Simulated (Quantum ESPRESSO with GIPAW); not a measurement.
# 17O and 181Ta NMR of Ta2O5, calculated

Aim: the magnetic shielding of every site in Ta2O5.

Method: DFT, PBEsol, plane-wave PAW (pslibrary 1.0.0 recipes), scalar-relativistic, GIPAW; a patched development version of the program, in Quantum ESPRESSO with GIPAW 8.0dev (patched build).

**1. Set-up**

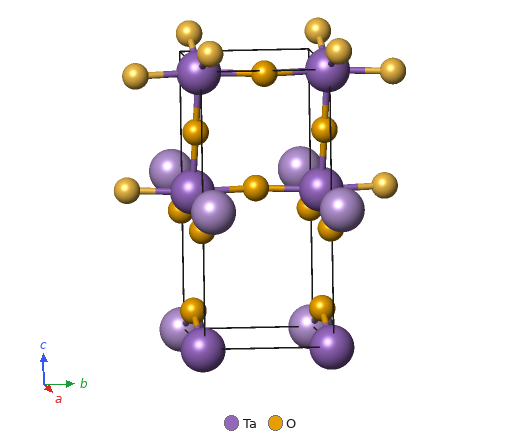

The starting structure, seen slightly off an axis (tantalum purple, oxygen orange). Some periodic images of atoms are drawn too.

This structure had its atoms relaxed beforehand (DFT, PBEsol, plane-wave PAW (pslibrary 1.0.0 recipes), Quantum ESPRESSO with GIPAW), starting from the database entry, since shieldings follow bond lengths closely.

**2. The SCF step**

GIPAW is a response on top of the ground state, so the wavefunctions come first. Their errors pass straight into the induced current, hence the tight threshold. No empty states are asked for: the response is solved without them. The mesh has a spacing of 0.28 Å⁻¹ at most. The PAW files were made with ld1.x from the pslibrary 1.0.0 recipes, with GIPAW reconstruction switched on.

File scf.in:

```
&control
  calculation = 'scf'
  prefix = 'x'
  outdir = './tmp/'
  pseudo_dir = './'
/
&system
  ibrav = 0
  nat = 7
  ntyp = 2
  ecutwfc = 55
  ecutrho = 330
  nbnd = 28
/
&electrons
  conv_thr = 1.0d-10
  mixing_beta = 0.7
  electron_maxstep = 100
/
ATOMIC_SPECIES
  Ta 180.948 Ta.pbesol-spn-kjpaw_psl.1.0.0-gipaw.UPF
  O 15.999 O.pbesol-n-kjpaw_psl.1.0.0-gipaw.UPF
CELL_PARAMETERS angstrom
  3.40078068 0.00000000 0.00000000
  -0.00806095 3.86024874 0.00000000
  -0.69986256 -0.10829022 8.18171182
ATOMIC_POSITIONS crystal
  Ta 0.54758047 0.99392983 0.53464559
  Ta 0.86379056 0.00622169 0.98822293
  O 0.70695363 -0.00008480 0.76132568
  O 1.00625619 0.99064119 0.42799186
  O 0.40471858 0.00932326 0.09477711
  O 0.49831932 0.49385118 0.54006229
  O 0.91238125 0.50611765 0.98297454
K_POINTS automatic
  7 6 3 0 0 0
```

Started as:

```sh
$ mpirun -np 4 pw.x -nk 4 -in scf.in > scf.out
```

Log:

```text
bravais-lattice index     =            0
     lattice parameter (alat)  =       6.4265  a.u.
     unit-cell volume          =     724.8276 (a.u.)^3
     number of atoms/cell      =            7
     number of atomic types    =            2
     number of electrons       =        56.00
     number of Kohn-Sham states=           28
     kinetic-energy cutoff     =      55.0000  Ry
     charge density cutoff     =     330.0000  Ry
     scf convergence threshold =      1.0E-10
     mixing beta               =       0.7000
     number of iterations used =            8  plain     mixing
     Exchange-correlation= SLA-PW-PSX-PSC
                           (   1   4  10   8   0   0   0)
[...]
Ta               13.00   180.94800     Ta( 1.00)
     O                 6.00    15.99900     O ( 1.00)

     No symmetry found
[...]
number of k points=    64
[...]
Dense  grid:    73349 G-vectors     FFT dimensions: (  40,  45,  90)

     Smooth grid:    39911 G-vectors     FFT dimensions: (  32,  36,  75)

     Check: negative core charge=   -0.000002

     Initial potential from superposition of free atoms

     starting charge      55.9985, renormalised to      56.0000
     Starting wfcs are   40 randomized atomic wfcs

     Self-consistent Calculation

     iteration #  1     ecut=    55.00 Ry     beta= 0.70
     Davidson diagonalization with overlap
     ethr =  1.00E-02,  avg # of iterations =  1.9

     total energy              =   -1640.39774360 Ry
     estimated scf accuracy    <       3.09990037 Ry

     iteration #  2     ecut=    55.00 Ry     beta= 0.70
     Davidson diagonalization with overlap
     ethr =  5.54E-03,  avg # of iterations =  8.8

     total energy              =   -1641.51641087 Ry
     estimated scf accuracy    <       5.09161836 Ry

     iteration #  3     ecut=    55.00 Ry     beta= 0.70
     Davidson diagonalization with overlap
     ethr =  5.54E-03,  avg # of iterations =  2.1

     total energy              =   -1641.11712219 Ry
     estimated scf accuracy    <       1.41966047 Ry

[...]
total energy              =   -1642.25818698 Ry
[...]
iteration # 62     ecut=    55.00 Ry     beta= 0.70
     Davidson diagonalization with overlap
     ethr =  5.57E-13,  avg # of iterations =  5.3

     total energy              =   -1642.25818698 Ry
     estimated scf accuracy    <          2.1E-10 Ry

     iteration # 63     ecut=    55.00 Ry     beta= 0.70
     Davidson diagonalization with overlap
     ethr =  3.69E-13,  avg # of iterations =  7.5

     End of self-consistent calculation
     [one-electron energies left out]

!    total energy              =   -1642.25818698 Ry
     total all-electron energy =    -63152.001109 Ry
     estimated scf accuracy    <          7.4E-11 Ry

     The total energy is the sum of the following terms:
     one-electron contribution =    -205.33301675 Ry
     hartree contribution      =     127.47285662 Ry
     xc contribution           =    -117.57502240 Ry
     ewald contribution        =    -239.30535005 Ry
     one-center paw contrib.   =   -1207.51765441 Ry

     convergence has been achieved in  63 iterations
[...]
JOB DONE.
```

It took 5.4 min on 4 MPI ranks of Arm Neoverse V1, shared host; peak memory 0.76 GiB; 22 min of CPU time.

It converged in 63 cycles to an estimated accuracy of 7e-11 Ry, on 64 irreducible k-points.

**3. GIPAW: job nmr**

The job finds the current that a weak uniform field induces (applied as a long wave, q_gipaw) and the field that this current makes at each nucleus. On atoms with p or d valence electrons much of the paramagnetic part arises close to the nucleus, where the PAW partial waves rebuild the true states. pawproj makes the reconstruction use the PAW data sets' own projectors.

File nmr.in:

```
&inputgipaw
  job = 'nmr'
  prefix = 'x'
  tmp_dir = './tmp/'
  restart_mode = 'from_scratch'
  verbosity = 'low'
  q_gipaw = 0.01
  spline_ps = .true.
  conv_threshold = 1.0d-11
  use_nmr_macroscopic_shape = .false.
  pawproj(1) = .true.
  pawproj(2) = .true.
/
```

Started as:

```sh
$ mpirun -np 4 gipaw.x -in nmr.in > nmr.out
```

Log:

```text
[banner, memory and clock lines left out]
[a note of our patched build left out]

     Parallelizing q-star over 1 images

     IMPORTANT: XC functional enforced from input :
     Exchange-correlation= PBESOL
                           (   1   4  10   8   0   0   0)
     Any further DFT definition will be discarded
     Please, verify this is what you really want

     Check: negative core charge=   -0.000002
[...]
alpha_pv=    135.1459 eV

     spline_ps is .false., expect some extrapolation errors

     q-space interpolation up to    66.00 Rydberg

     GIPAW job: nmr
     NMR macroscopic correction: no
[...]
Computing the magnetic susceptibility     isolve=0    ethr=  0.1000E-10
     Starting from scratch
     k-point #    1 of    64      pool #  1    cpu time:       1.2
[...]
End of magnetic susceptibility calculation

     f-sum rule (1st term):
           -59.0991         -0.0002         -0.0029
            -0.0002        -59.0248          0.0001
            -0.0031          0.0001        -59.1252

     f-sum rule (2nd term):
            -1.5470          0.0002          0.0029
             0.0002         -1.5882         -0.0001
             0.0031         -0.0001         -1.5183

     f-sum rule (should be   -60.6412):
           -60.6461         -0.0001          0.0000
            -0.0001        -60.6130          0.0000
             0.0000          0.0000        -60.6436

[... susceptibilities left out ...]
     Contributions to the NMR chemical shifts: -------------------------------

     Macroscopic shape contribution in ppm:                    0.00
             0.0000          0.0000          0.0000
             0.0000          0.0000          0.0000
             0.0000          0.0000          0.0000

     Core contribution in ppm:

     Atom  1  Ta  pos: (  0.435197  1.111192  1.286268)  core sigma:        9173.71
     Atom  2  Ta  pos: (  0.660405 -0.024405  2.377500)  core sigma:        9173.71
     Atom  3  O   pos: (  0.550277 -0.024339  1.831623)  core sigma:         270.50
     Atom  4  O   pos: (  0.915830  1.110855  1.029677)  core sigma:         270.50
     Atom  5  O   pos: (  0.385192  0.007565  0.228018)  core sigma:         270.50
     Atom  6  O   pos: (  0.386007  0.543377  1.299300)  core sigma:         270.50
     Atom  7  O   pos: (  0.708891  0.543197  2.364873)  core sigma:         270.50

     Bare contribution in ppm:

     Atom  1  Ta  pos: (  0.435197  1.111192  1.286268)  bare sigma:         -14.69
[...]
Atom  2  Ta  pos: (  0.660405 -0.024405  2.377500)  bare sigma:         -14.70
[...]
Atom  3  O   pos: (  0.550277 -0.024339  1.831623)  bare sigma:         -41.37
[...]
Atom  4  O   pos: (  0.915830  1.110855  1.029677)  bare sigma:         -62.61
[...]
Atom  5  O   pos: (  0.385192  0.007565  0.228018)  bare sigma:         -62.52
[...]
Atom  6  O   pos: (  0.386007  0.543377  1.299300)  bare sigma:         -68.72
[...]
Atom  7  O   pos: (  0.708891  0.543197  2.364873)  bare sigma:         -68.80
[...]
Diamagnetic contribution in ppm:

     Atom  1  Ta  pos: (  0.435197  1.111192  1.286268)  dia sigma:         -73.53
[...]
Atom  2  Ta  pos: (  0.660405 -0.024405  2.377500)  dia sigma:         -73.53
[...]
Atom  3  O   pos: (  0.550277 -0.024339  1.831623)  dia sigma:          17.79
[...]
Atom  4  O   pos: (  0.915830  1.110855  1.029677)  dia sigma:          17.56
[...]
Atom  5  O   pos: (  0.385192  0.007565  0.228018)  dia sigma:          17.56
[...]
Atom  6  O   pos: (  0.386007  0.543377  1.299300)  dia sigma:          17.59
[...]
Atom  7  O   pos: (  0.708891  0.543197  2.364873)  dia sigma:          17.59
[...]
Paramagnetic contribution in ppm:

     Atom  1  Ta  pos: (  0.435197  1.111192  1.286268)  para sigma:       -8245.94
[...]
Atom  2  Ta  pos: (  0.660405 -0.024405  2.377500)  para sigma:       -8248.19
[...]
Atom  3  O   pos: (  0.550277 -0.024339  1.831623)  para sigma:        -162.37
[...]
Atom  4  O   pos: (  0.915830  1.110855  1.029677)  para sigma:        -218.26
[...]
Atom  5  O   pos: (  0.385192  0.007565  0.228018)  para sigma:        -218.06
[...]
Atom  6  O   pos: (  0.386007  0.543377  1.299300)  para sigma:        -231.40
[...]
Atom  7  O   pos: (  0.708891  0.543197  2.364873)  para sigma:        -231.61
[...]
Paramagnetic US occ-occ contribution in ppm:

     Atom  1  Ta  pos: (  0.435197  1.111192  1.286268)  para_oo sigma:         -51.26
[...]
Atom  2  Ta  pos: (  0.660405 -0.024405  2.377500)  para_oo sigma:         -51.29
[...]
Atom  3  O   pos: (  0.550277 -0.024339  1.831623)  para_oo sigma:           0.29
[...]
Atom  4  O   pos: (  0.915830  1.110855  1.029677)  para_oo sigma:           0.42
[...]
Atom  5  O   pos: (  0.385192  0.007565  0.228018)  para_oo sigma:           0.42
[...]
Atom  6  O   pos: (  0.386007  0.543377  1.299300)  para_oo sigma:           1.21
[...]
Atom  7  O   pos: (  0.708891  0.543197  2.364873)  para_oo sigma:           1.21
[...]
Paramagnetic US L_R Q_R contribution in ppm:

     Atom  1  Ta  pos: (  0.435197  1.111192  1.286268)  para_lq sigma:        2185.47
[...]
Atom  2  Ta  pos: (  0.660405 -0.024405  2.377500)  para_lq sigma:        2185.29
[...]
Atom  3  O   pos: (  0.550277 -0.024339  1.831623)  para_lq sigma:        -211.93
[...]
Atom  4  O   pos: (  0.915830  1.110855  1.029677)  para_lq sigma:        -212.09
[...]
Atom  5  O   pos: (  0.385192  0.007565  0.228018)  para_lq sigma:        -212.09
[...]
Atom  6  O   pos: (  0.386007  0.543377  1.299300)  para_lq sigma:        -211.23
[...]
Atom  7  O   pos: (  0.708891  0.543197  2.364873)  para_lq sigma:        -211.21
[...]
Total NMR chemical shifts in ppm: ---------------------------------------
     (adopting the Simpson convention for anisotropy and asymmetry)-----------

     Atom  1  Ta  pos: (  0.435197  1.111192  1.286268)  Total sigma:        2973.77
          3359.9645         -2.6081       -323.8464
            -3.9044       2672.3154          0.4340
          -258.9660          0.0659       2889.0240

     Ta      1    anisotropy:    788.08    eta:    0.1477
[...]
Atom  2  Ta  pos: (  0.660405 -0.024405  2.377500)  Total sigma:        2971.29
          3359.0111         -2.4589       -319.9295
            -3.1336       2664.5346          0.3170
          -255.5253         -0.0013       2890.3228

     Ta      2    anisotropy:    786.71    eta:    0.1698
[...]
Atom  3  O   pos: (  0.550277 -0.024339  1.831623)  Total sigma:        -127.09
          -265.7914          0.7784         79.0200
             0.6972       -204.0665          0.2810
            86.8493         -0.2124         88.5739

     O       3    anisotropy:    351.18    eta:    0.3425
[...]
Atom  4  O   pos: (  0.915830  1.110855  1.029677)  Total sigma:        -204.48
             5.6881          0.4882        -83.9144
             0.6002       -379.5805          0.0115
          -105.2581         -0.0414       -239.5490

     O       4    anisotropy:    363.62    eta:    0.4447
[...]
Atom  5  O   pos: (  0.385192  0.007565  0.228018)  Total sigma:        -204.19
             5.8991          0.4833        -82.7056
             0.5716       -378.8591          0.0316
          -103.7459         -0.1640       -239.6002

     O       5    anisotropy:    362.21    eta:    0.4467
[...]
Atom  6  O   pos: (  0.386007  0.543377  1.299300)  Total sigma:        -222.05
          -411.4552         -0.8750         12.2341
            -0.8587         82.3776          0.0711
            41.2691          0.3709       -337.0803

     O       6    anisotropy:    456.65    eta:    0.3010
[...]
Atom  7  O   pos: (  0.708891  0.543197  2.364873)  Total sigma:        -222.31
          -411.4684         -0.5180         11.9122
            -0.6404         82.4488         -0.0053
            40.9647          0.4559       -337.9054

     O       7    anisotropy:    457.14    eta:    0.2973
[...]
```

Elapsed: 30 min, on 4 MPI ranks; peak memory 0.41 GiB; 2 h of CPU time.

The f-sum rule is met to 0.028 of 60.6 (0.05 %). Converged shieldings require that this miss be small, but a small miss does not prove them.

From the symmetric part of each tensor, with principal values σ11 ≤ σ22 ≤ σ33: σ_iso is their mean, the span is σ33 − σ11 and the skew 3(σ_iso − σ22)/span. (gipaw.x prints an anisotropy in another convention.)

| site | atom no. | atoms in cell | σ_iso (ppm) | span (ppm) | skew |
| --- | --- | --- | --- | --- | --- |
| Ta(1) | 1 | 1 | 2974 | 827 | 0.81 |
| Ta(2) | 2 | 1 | 2971 | 831 | 0.79 |
| O(1) | 3 | 1 | -127.1 | 391.3 | 0.59 |
| O(2) | 4 | 1 | -204.5 | 417.5 | 0.48 |
| O(3) | 5 | 1 | -204.2 | 416.1 | 0.48 |
| O(4) | 6 | 1 | -222.1 | 502.5 | 0.64 |
| O(5) | 7 | 1 | -222.3 | 502.4 | 0.64 |

The macroscopic shape term is switched off. For a spherical sample the valence susceptibility of this run would add about 2 ppm to every site, a rough estimate, since the susceptibility converges slowly and lacks part of the PAW terms. Differences within the crystal don't depend on it, but shieldings of different compounds can't be compared to better than a few ppm without it.

In this run the largest span among the lighter atoms is that of O(4) (site symmetry 1), with principal values -420.1, -328.5 and 82.4 ppm.

How the isotropic values are made up (ppm). The core part is that of the free atom's core; bare is the current of the smooth valence states; the last two are what the PAW spheres add to the diamagnetic and the paramagnetic current:

| site | core | bare | reconstruction, dia | reconstruction, para |
| --- | --- | --- | --- | --- |
| Ta(1) | 9173.7 | -14.7 | -73.5 | -6111.7 |
| Ta(2) | 9173.7 | -14.7 | -73.5 | -6114.2 |
| O(1) | 270.5 | -41.4 | 17.8 | -374.0 |
| O(2) | 270.5 | -62.6 | 17.6 | -429.9 |
| O(3) | 270.5 | -62.5 | 17.6 | -429.7 |
| O(4) | 270.5 | -68.7 | 17.6 | -441.4 |
| O(5) | 270.5 | -68.8 | 17.6 | -441.6 |

17O and 181Ta also have a quadrupolar coupling here. It is not given: on PAW files the efg job of this gipaw.x leaves out the augmentation charge of neighbouring atoms and can miss by tens of per cent.

**4. Sites, surroundings and shifts**

Covalently bonded atoms count as neighbours within 1.18 times the sum of their radii. Otherwise a cation's neighbours lie within 1.2 times its shortest bond (1.3 for large cations, each anion's radius taken off where they differ), and an anion's are the cations that count it.

| site | atom no. | atoms in cell | surroundings | bonds (Å) | σ_iso (ppm) |
| --- | --- | --- | --- | --- | --- |
| Ta(1) | 1 | 1 | TaO5 | 1.85 to 1.97 | 2974 |
| Ta(2) | 2 | 1 | TaO5 | 1.85 to 1.97 | 2971 |
| O(1) | 3 | 1 | bound to Ta2 | 1.894 | -127.1 |
| O(2) | 4 | 1 | bound to Ta2 | 1.85 to 1.97 | -204.5 |
| O(3) | 5 | 1 | bound to Ta2 | 1.85 to 1.97 | -204.2 |
| O(4) | 6 | 1 | bound to Ta2 | 1.938 | -222.1 |
| O(5) | 7 | 1 | bound to Ta2 | 1.938 | -222.3 |

The 2 Ta sites spread over 2 ppm in shielding, from Ta(2) (least shielded) to Ta(1). The 5 O sites spread over 95.2 ppm in shielding, from O(5) (least shielded) to O(1).

**5. Summary of results**

```
17O shielding without shape term   : -222.3, -222.1, -204.5, -204.2, -127.1 ppm
181Ta shielding without shape term : 2971, 2974 ppm
```

**Reading.** 17O has 5 sites, in the ratio 1:1:1:1:1: O(5) (bound to Ta2) at a shielding of -222.3, O(4) (bound to Ta2) at a shielding of -222.1, O(2) (bound to Ta2) at a shielding of -204.5, O(3) (bound to Ta2) at a shielding of -204.2 and O(1) (bound to Ta2) at a shielding of -127.1 ppm, shape term left out. A shift needs a reference, δ = σ_ref − σ, fixed on measured compounds; for 17O of this kind at this level too few were at hand, or they scattered too widely about a line, so none is given. No sound run at another cutoff or mesh is at hand, so convergence rests on the f-sum rule and on experience with these files. Spin-orbit coupling is missing, which matters for Ta and for the light atoms bound to such centres. The scalar-relativistic files are used with non-relativistic response operators, which weighs most on the heavy atoms' own shieldings. This build of gipaw.x prints that it is not audited and that its numbers are no references by themselves. It also reports spline_ps as false although the input sets it; why was not traced.

[Banner, clock, file and message-heading lines were taken out of the pw.x and gipaw.x logs.]

[Logs are printed without paths, hosts, clocks, repeated set-up lines and the standing remarks that a program may print on its own settings, such as how far it seeks lower states.]

[Hosts, paths, dates, database ids (printed as entryN), source tags and the programs' standing remarks are cut or masked in the printed files.]

[Where no reference line passes its bar on scatter, no shift is given, so a measured shift of this compound may stand uncompared.]
